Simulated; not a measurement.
## Run report: KPH2O4, field-gradient calculation

KPH2O4 (Fdd2, 16 atoms in the cell), computed with DFT, PBE, plane-wave PAW, default files, scalar-relativistic, frozen cores, no spin polarisation.

The structure derives from a Materials Project entry.

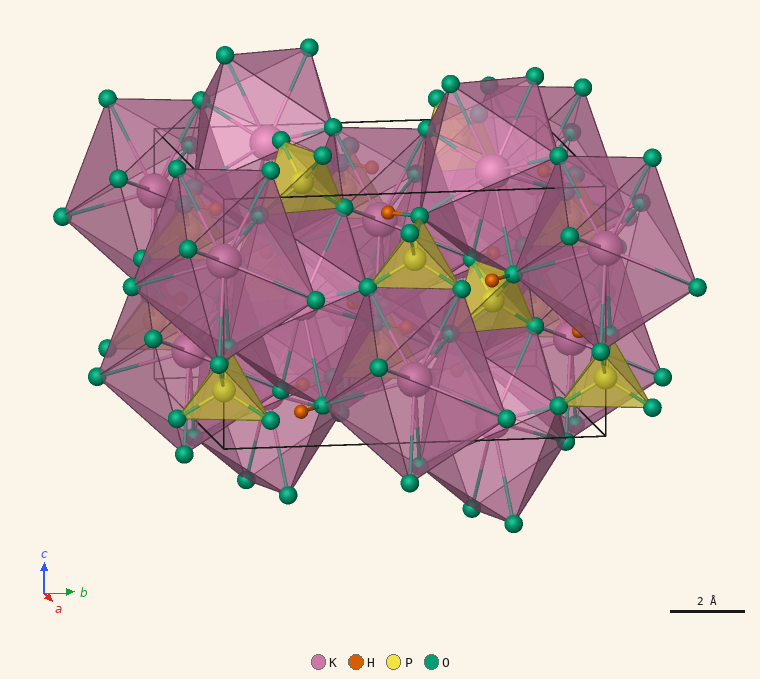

Figure 1. The structure as given in the input (polyhedral view of the cell 4 times as large as that of the calculation, set on its symmetry axes, seen slightly off an axis; polyhedra are completed across the faces of the cell).

**Key numbers**

```json
{"quantity": "outcome", "value": "converged"}
{"quantity": "space group (tolerance 0.01 Å)", "value": "Fdd2 (43)"}
{"quantity": "electrons treated", "value": "80"}
{"quantity": "free energy", "value": "−9199.3269 eV"}
{"quantity": "Fermi energy", "value": "5.187 eV"}
{"quantity": "gap on the k-point mesh", "value": "5.82 eV"}
{"quantity": "pressure", "value": "5.69 GPa"}
{"quantity": "field gradient V_zz (10²¹ V/m²)", "value": "K −1.09, K −1.09, H 1.80, H 1.80, H 1.80, H 1.80, P −3.75, P −3.75 (the first 8 of 16 sites)"}
{"quantity": "largest force (length of the vector), held atoms and coordinates included", "value": "0.990 eV/Å"}
{"quantity": "hardware", "value": "1 thread of AMD EPYC (Zen 5), 64 GiB of memory available, shared host"}
{"quantity": "wall time", "value": "6.6 s"}
{"quantity": "peak memory", "value": "0.53 GiB"}
```

**Remarks**

The cell is under a pressure of 5.7 GPa at this level, so it is not at its equilibrium volume.

**Input file**
```yaml
crystal:
  lattice:
    - [0.0, 5.2528393219, 3.4414749433]
    - [5.2397887233, 0.0, 3.4414749433]
    - [5.2397887233, 5.2528393219, 0.0]
  atoms:
    - { symbol: K, position: [0.24834126, 0.24834126, 0.75165874] }
    - { symbol: K, position: [0.49834126, 0.49834126, 0.00165874] }
    - { symbol: H, position: [0.02943337, 0.72968016, 0.39871199] }
    - { symbol: H, position: [0.72968016, 0.02943337, 0.84217448] }
    - { symbol: H, position: [0.85128801, 0.40782552, 0.22056663] }
    - { symbol: H, position: [0.40782552, 0.85128801, 0.52031984] }
    - { symbol: P, position: [0.76550828, 0.76550828, 0.23449172] }
    - { symbol: P, position: [0.01550828, 0.01550828, 0.48449172] }
    - { symbol: O, position: [0.21493021, 0.04963845, 0.51828767] }
    - { symbol: O, position: [0.04963845, 0.21493021, 0.21714367] }
    - { symbol: O, position: [0.73171233, 0.03285633, 0.03506979] }
    - { symbol: O, position: [0.03285633, 0.73171233, 0.20036155] }
    - { symbol: O, position: [0.72892666, 0.0266406, 0.70353546] }
    - { symbol: O, position: [0.0266406, 0.72892666, 0.54089728] }
    - { symbol: O, position: [0.54646454, 0.70910272, 0.52107334] }
    - { symbol: O, position: [0.70910272, 0.54646454, 0.2233594] }
kpoints:
  mp_grid: { grid: [4, 4, 4] }
scf:
  occupations: { method: fermi_dirac, width: 0.02 }
hamiltonian:
  xc: pbe
  pseudopotentials: { kind: paw, frozen_core: stored }
output:
  forces: true
  stress: true
  populations: true
  efg:
    quadrupole_moments_barn: { K: 0.0603, H: 0.00285783, O: -0.02558 }
```

Launched with:
```bash
dft run input.yaml --threads 1 --pin off --max-ram 3072MiB --backend cpu --events-out ev --progress --plain --runs-dir out
```

**Output**
```
Engine: dft, x86_64-unknown-linux-gnu
Pseudopotentials: kind: paw
Pseudopotential: K, paw, valence charge 9, recommended cutoff 420 eV (normal), K.paw
Pseudopotential: H, paw, valence charge 1, recommended cutoff 420 eV (normal), H.paw
Pseudopotential: P, paw, valence charge 5, recommended cutoff 420 eV (normal), P.paw
Pseudopotential: O, paw, valence charge 6, recommended cutoff 420 eV (normal), O.paw
Functional definition: PBE
  parameter kappa = 0.804
  parameter beta = 0.06672455060314922
  exchange = pbe_x(kappa = kappa, mu = beta*pi^2/3)
  correlation = pbe_c(beta = beta)
Crystal: 16 atoms, lattice volume = 189.445 Å³
Basis set: ecut = 420 eV, 3683 PW (Γ), exchange–correlation on 90×90×100 points (8 copies of the dense FFT grid, shifted against one another)
Bands: 56, of which v1, the nominal top of the filled ones, is band 40 counted from 1 (39 counted from 0)
Symmetry: 4 space group operations
Space group: Fdd2 (ITA 43), of the structure as read, at distance tolerance 5.7e-5 Å
k-points: 18 of 64 (time reversal used)
Non-local potential: K, projectors of the file, l = 0: 3, l = 1: 2, l = 2: 2
Non-local potential: H, projectors of the file, l = 0: 2, l = 1: 1
Non-local potential: P, projectors of the file, l = 0: 2, l = 1: 2, l = 2: 2
Non-local potential: O, projectors of the file, l = 0: 2, l = 1: 2, l = 2: 1
PAW form: soft (Blöchl's): semilocal exchange-correlation on the pseudo side does not see the compensation charge
PAW one-centre angular grid: K, 110 points (default); XC on 64 Gauss nodes
PAW one-centre angular grid: H, 110 points (default); XC on 64 Gauss nodes
PAW one-centre angular grid: P, 110 points (default); XC on 64 Gauss nodes
PAW one-centre angular grid: O, 110 points (default); XC on 64 Gauss nodes
Initial density: superposition of atomic densities (neutral atoms: chi_scale 0, normalization atom), corrected by the library's trained network
Initial wavefunctions: pseudopotential atomic-orbital guess
Functional: x = pbe(κ = 0.804, μ = 0.2195149727645171), c = pbe(β = 0.06672455060314922)
SCF iter   1: F=—  HF=-9199.325696 eV  |F-HF|=—  |Δ(HF+E_count)|=         —  Δρ=2.00e-3  dr2=5.48e-3  ethr=1.77e-3  ⟨swp⟩=8.8  Hψ=5704  notcnv=0  defer=74
preconditioner: auto → Resta (q_TF=auto, 2.363 Å⁻¹)  ε∞=2.8  [insulator: Δε(μ)=5.810 eV  Ē_g=17.303 eV  σ=0.020 eV  W_gap=1.00  n_scr=42 (ndim 8)  ℏωp=23.5 eV  f_vac=0.144  D(μ)=0.00/eV (n_scr^D=0)  ε∞_Penn≈2.8]
SCF iter   2: F=—  HF=-9199.325569 eV  |F-HF|=—  |Δ(HF+E_count)|=   1.27e-4  Δρ=1.01e-3  dr2=9.20e-4  ethr=6.85e-6  ⟨swp⟩=3.1  Hψ=2181  notcnv=0  defer=185
SCF iter   3: F=—  HF=-9199.326670 eV  |F-HF|=—  |Δ(HF+E_count)|=   1.10e-3  Δρ=3.31e-4  dr2=1.53e-4  ethr=1.15e-6  ⟨swp⟩=2.6  Hψ=1488  notcnv=0  defer=185
SCF iter   4: F=—  HF=-9199.326781 eV  |F-HF|=—  |Δ(HF+E_count)|=   1.11e-4  Δρ=1.26e-4  dr2=2.39e-5  ethr=1.91e-7  ⟨swp⟩=2.0  Hψ=1419  notcnv=0  defer=185
SCF iter   5: F=—  HF=-9199.326927 eV  |F-HF|=—  |Δ(HF+E_count)|=   1.46e-4  Δρ=4.54e-5  dr2=3.07e-6  ethr=2.99e-8  ⟨swp⟩=2.0  Hψ=1426  notcnv=0  defer=185
SCF iter   6: F=—  HF=-9199.326929 eV  |F-HF|=—  |Δ(HF+E_count)|=   2.08e-6  Δρ=1.57e-5  dr2=3.53e-7  ethr=3.84e-9  ⟨swp⟩=2.0  Hψ=1294  notcnv=0  defer=185
SCF iter   7: F=-9199.326929 eV  HF=-9199.326929 eV  |F-HF|=3.70e-9  |Δ(HF+E_count)|=   5.93e-8  Δρ=4.85e-6  dr2=3.95e-8  ethr=1.25e-10  ⟨swp⟩=17.5  Hψ=6451  notcnv=0
SCF 1 converged in 7 iterations: F = -9199.326929 eV  dr2 = 3.95e-8
  greatest PAW one-centre occupation: 0.987 electrons in one spin orbital (limit 2), on the K atom at site 1 (counted from 0), in its partial waves of l = 0
```

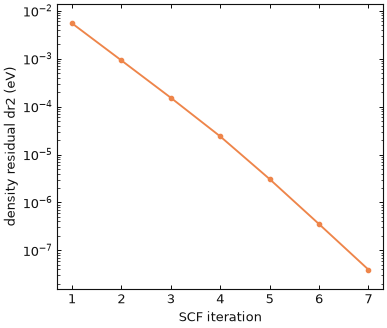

Figure 2. Convergence of the self-consistent field: density residual dr2 against the SCF iteration. The residual falls at every step.

```
SCF converged after 7 iterations
Free energy (F): -9199.326929 eV
Harris-Foulkes:  -9199.326929 eV  (|F-HF|=3.70e-9)
Internal energy: -9199.326929 eV  (E = F + TS)
E sigma→0 (E₀):  -9199.326929 eV
Fermi energy:    5.187214 eV
--- Per-component energies (eV) ---
  E_band       = -492.252413
  E_kinetic    = 2147.324317
  E_local      = -5119.912146  (includes V_loc(G=0)·N_el)
  E_nonlocal   = 477.907995
  E_hartree    = 1816.102966
  E_xc         = -1028.841414
  E_vxc        = -1263.109742  (∫ρ·V_xc dr)
  E_paw        = -3973.631613  (= ΣΔE_a)
  E_vpaw       = -366.684851  (= ΣTr[D̂ρ^β])
  E_aug_tail   = 0.015660  (compensation charges beyond the density's cutoff)
  E_ewald      = -3518.292694
  E_smearing   = -0.000000  (= −TS)
  E_closure    = 0.000000  (closes the sum)
  Σ components = -9199.326929   (vs F -9199.326929, Δ=0.00e0)
--- Forces (eV/Å), atoms counted from 1 ---
  atom   1  K     -0.00000000     0.00000000     0.00461473
  atom   2  K      0.00000000    -0.00000000     0.00461473
  atom   3  H     -0.13853356    -0.16863079     0.01130817
  atom   4  H      0.13853356     0.16863079     0.01130817
  atom   5  H     -0.13853356     0.16863079     0.01130817
  atom   6  H      0.13853356    -0.16863079     0.01130817
  atom   7  P      0.00000000     0.00000000    -0.14514995
  atom   8  P      0.00000000    -0.00000000    -0.14514995
  atom   9  O      0.28551242     0.78611763     0.53039004
  atom  10  O     -0.28551242    -0.78611763     0.53039004
  atom  11  O      0.28551242    -0.78611763     0.53039004
  atom  12  O     -0.28551242     0.78611763     0.53039004
  atom  13  O      0.40796842    -0.38974858    -0.47146719
  atom  14  O     -0.40796842     0.38974858    -0.47146719
  atom  15  O      0.40796842     0.38974858    -0.47146719
  atom  16  O     -0.40796842    -0.38974858    -0.47146719
  max |Σ_I F_I| component: 1.46e-4 eV/Å
--- Stress (GPa, compression-positive) ---
        5.389662      -0.000000      -0.000000
       -0.000000       6.408191      -0.000000
       -0.000000      -0.000000       5.276570
  P = ⅓ Tr σ = 5.6915 GPa (56.915 kbar)
--- PAW observables at the nuclei: V_zz in 10²¹ V/m², potentials from the cell's mean, atoms counted from 1 ---
  atom   1  K  V_zz =    -1.087591   η = 0.6362   by run symmetry: allowed   C_q = -1.5858 MHz
            electrostatic potential = -2064.266286 V   contact ρ = none
  atom   2  K  V_zz =    -1.087591   η = 0.6362   by run symmetry: allowed   C_q = -1.5858 MHz
            electrostatic potential = -2064.266286 V   contact ρ = none
  atom   3  H  V_zz =    +1.796397   η = 0.1182   by run symmetry: allowed   C_q = +0.1241 MHz
            electrostatic potential = -35.853061 V   contact ρ = none
  atom   4  H  V_zz =    +1.796397   η = 0.1182   by run symmetry: allowed   C_q = +0.1241 MHz
            electrostatic potential = -35.853061 V   contact ρ = none
  atom   5  H  V_zz =    +1.796397   η = 0.1182   by run symmetry: allowed   C_q = +0.1241 MHz
            electrostatic potential = -35.853061 V   contact ρ = none
  atom   6  H  V_zz =    +1.796397   η = 0.1182   by run symmetry: allowed   C_q = +0.1241 MHz
            electrostatic potential = -35.853061 V   contact ρ = none
  atom   7  P  V_zz =    -3.750013   η = 0.5270   by run symmetry: allowed
            electrostatic potential = -1487.497116 V   contact ρ = none
  atom   8  P  V_zz =    -3.750013   η = 0.5270   by run symmetry: allowed
            electrostatic potential = -1487.497116 V   contact ρ = none
  atom   9  O  V_zz =    +8.101280   η = 0.3256   by run symmetry: allowed   C_q = -5.0108 MHz
            electrostatic potential = -619.173612 V   contact ρ = none
  atom  10  O  V_zz =    +8.101280   η = 0.3256   by run symmetry: allowed   C_q = -5.0108 MHz
            electrostatic potential = -619.173612 V   contact ρ = none
  atom  11  O  V_zz =    +8.101280   η = 0.3256   by run symmetry: allowed   C_q = -5.0108 MHz
            electrostatic potential = -619.173612 V   contact ρ = none
  atom  12  O  V_zz =    +8.101280   η = 0.3256   by run symmetry: allowed   C_q = -5.0108 MHz
            electrostatic potential = -619.173612 V   contact ρ = none
  atom  13  O  V_zz =   +10.558970   η = 0.7660   by run symmetry: allowed   C_q = -6.5310 MHz
            electrostatic potential = -618.195788 V   contact ρ = none
  atom  14  O  V_zz =   +10.558970   η = 0.7660   by run symmetry: allowed   C_q = -6.5310 MHz
            electrostatic potential = -618.195788 V   contact ρ = none
  atom  15  O  V_zz =   +10.558970   η = 0.7660   by run symmetry: allowed   C_q = -6.5310 MHz
            electrostatic potential = -618.195788 V   contact ρ = none
  atom  16  O  V_zz =   +10.558970   η = 0.7660   by run symmetry: allowed   C_q = -6.5310 MHz
            electrostatic potential = -618.195788 V   contact ρ = none
--- Band table (eV; the first three rows and the last of 18) ---
  k-point 0: bands = ["-24.5277", "-24.5052", "-18.3052", "-17.6908", "-16.3642", "-16.2411", "-15.7123", "-15.1210", "-14.9206", "-14.8038", "-8.1082", "-8.1029", "-8.0777", "-8.0176", "-8.0062", "-7.9754", "-6.5177", "-5.5426", "-4.6427", "-4.2079", "-3.6193", "-2.4147", "-1.8349", "-1.7767", "-1.5022", "-0.9720", "-0.7378", "-0.3635", "-0.2147", "0.5805", "0.6432", "0.7015", "0.7569", "0.8861", "1.5485", "1.7917", "1.8716", "1.8751", "2.0118", "2.2477", "8.0721", "10.6016", "11.4509", "11.4911", "11.9113", "11.9960", "12.0355", "12.3350", "12.4005", "12.6216", "12.6380", "12.8299", "13.0249", "13.5541", "13.6269", "13.7498"]
  k-point 1: bands = ["-24.5249", "-24.5075", "-18.2577", "-17.7772", "-16.3452", "-16.2485", "-15.6437", "-15.1691", "-14.9010", "-14.8125", "-8.1201", "-8.1047", "-8.0746", "-8.0288", "-8.0033", "-7.9968", "-6.3895", "-5.6498", "-4.6475", "-4.3247", "-3.3436", "-2.3925", "-2.0420", "-1.7709", "-1.4145", "-0.9079", "-0.7654", "-0.4705", "-0.0988", "0.4136", "0.5403", "0.7563", "0.8165", "0.9219", "1.5325", "1.7676", "1.8333", "1.8482", "2.0428", "2.2229", "8.7006", "10.6697", "11.1404", "11.2174", "11.6228", "11.8306", "11.9118", "12.0564", "12.4289", "12.5875", "12.8294", "13.1733", "13.2764", "13.4749", "13.7298", "13.9077"]
  k-point 2: bands = ["-24.5213", "-24.5106", "-18.1875", "-17.8842", "-16.3293", "-16.2550", "-15.5553", "-15.2372", "-14.8800", "-14.8217", "-8.1353", "-8.1014", "-8.0847", "-8.0323", "-8.0152", "-7.9978", "-6.2325", "-5.7877", "-4.6488", "-4.3895", "-3.0857", "-2.3683", "-2.1692", "-1.8428", "-1.2714", "-0.9330", "-0.8153", "-0.5852", "0.0397", "0.2197", "0.4809", "0.7824", "0.8510", "0.9881", "1.5450", "1.7220", "1.7912", "1.8598", "2.0536", "2.2097", "9.8705", "10.2106", "10.7647", "11.0217", "11.3654", "11.5767", "11.8029", "12.2087", "12.3332", "12.4983", "12.9515", "13.0615", "13.5984", "13.6603", "13.7345", "13.8283"]
  k-point 17: bands = ["-24.5159", "-24.5159", "-18.0291", "-18.0291", "-16.3295", "-16.3295", "-15.3836", "-15.3836", "-14.8426", "-14.8426", "-8.1141", "-8.1141", "-8.0260", "-8.0260", "-7.9911", "-7.9911", "-6.0840", "-6.0840", "-4.4208", "-4.4208", "-2.7410", "-2.7410", "-1.9929", "-1.9929", "-1.0789", "-1.0789", "-0.8060", "-0.8060", "-0.1496", "-0.1496", "0.8706", "0.8706", "0.9107", "0.9107", "1.7238", "1.7238", "1.7522", "1.7522", "2.1213", "2.1213", "10.4403", "10.4403", "10.9470", "10.9470", "11.0526", "11.0526", "11.6602", "11.6602", "12.6702", "12.6702", "13.1651", "13.1651", "13.3324", "13.3324", "13.5869", "13.5869"]
--- Löwdin populations: 16 sites ---
  site symbol       q [e]
     0      K      8.1742
     1      K      8.1742
     2      H      0.6244
     3      H      0.6244
     4      H      0.6244
     5      H      0.6244
     6      P      2.8313
     7      P      2.8313
     8      O      6.8511
     9      O      6.8511
    10      O      6.8511
    11      O      6.8511
    12      O      6.7672
    13      O      6.7672
    14      O      6.7672
    15      O      6.7672
  spilling = 0.012729 (of n_electrons = 80.000000)
```

**File populations.tsv**
```
# site	symbol	l	j	q
# orbitals = lowdin
# n_electrons = 80.000000
# spilling = 0.012729
0	K	0_3S	-	1.989964
0	K	0_4S	-	0.195736
0	K	1_3P	-	5.988472
1	K	0_3S	-	1.989964
1	K	0_4S	-	0.195736
1	K	1_3P	-	5.988472
2	H	0_1S	-	0.624354
3	H	0_1S	-	0.624354
4	H	0_1S	-	0.624354
5	H	0_1S	-	0.624354
6	P	0_3S	-	0.782969
6	P	1_3P	-	2.048283
7	P	0_3S	-	0.782969
7	P	1_3P	-	2.048283
8	O	0_2S	-	1.717881
8	O	1_2P	-	5.133265
9	O	0_2S	-	1.717881
9	O	1_2P	-	5.133265
10	O	0_2S	-	1.717881
10	O	1_2P	-	5.133265
11	O	0_2S	-	1.717881
11	O	1_2P	-	5.133265
12	O	0_2S	-	1.658226
12	O	1_2P	-	5.108981
13	O	0_2S	-	1.658226
13	O	1_2P	-	5.108981
14	O	0_2S	-	1.658226
14	O	1_2P	-	5.108981
15	O	0_2S	-	1.658226
15	O	1_2P	-	5.108981
```

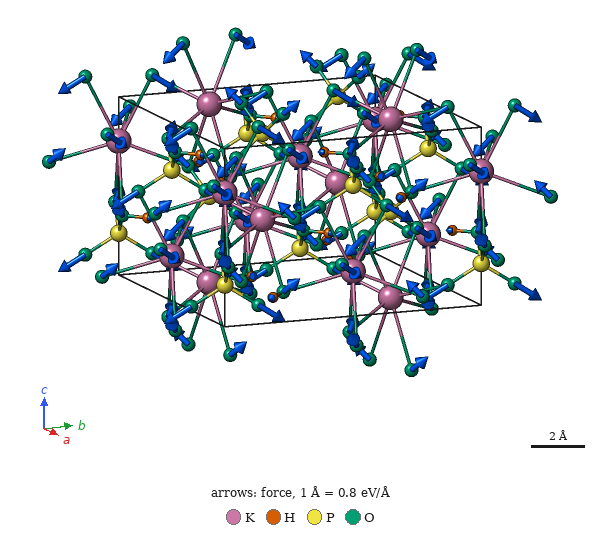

Figure 3. Forces on the atoms as blue arrows (ball-and-stick view of the cell 4 times as large as that of the calculation, set on its symmetry axes, seen slightly off an axis; bonded neighbours outside the cell are drawn too); the smallest are left out. The largest act on O9, O10, O11, O12 (0.99 eV/Å); O13, O14, O15, O16 (0.74 eV/Å). Atoms are counted from 1 in the order of the input and aren't labelled in the picture. The geometry is not a stationary point of this energy.

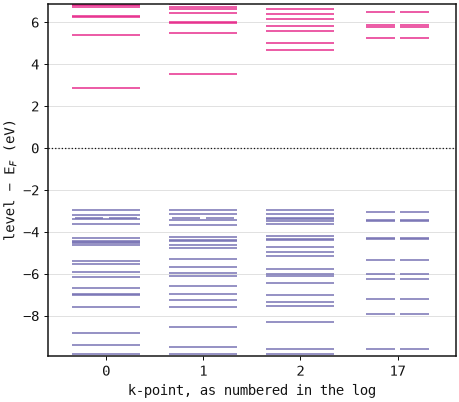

Figure 4. Kohn–Sham levels near the Fermi level (dotted) at the few k-points that the log prints; levels within 0.02 eV of each other stand side by side. Among these points the highest filled and lowest empty levels are 5.82 eV apart, which is the gap on the mesh.
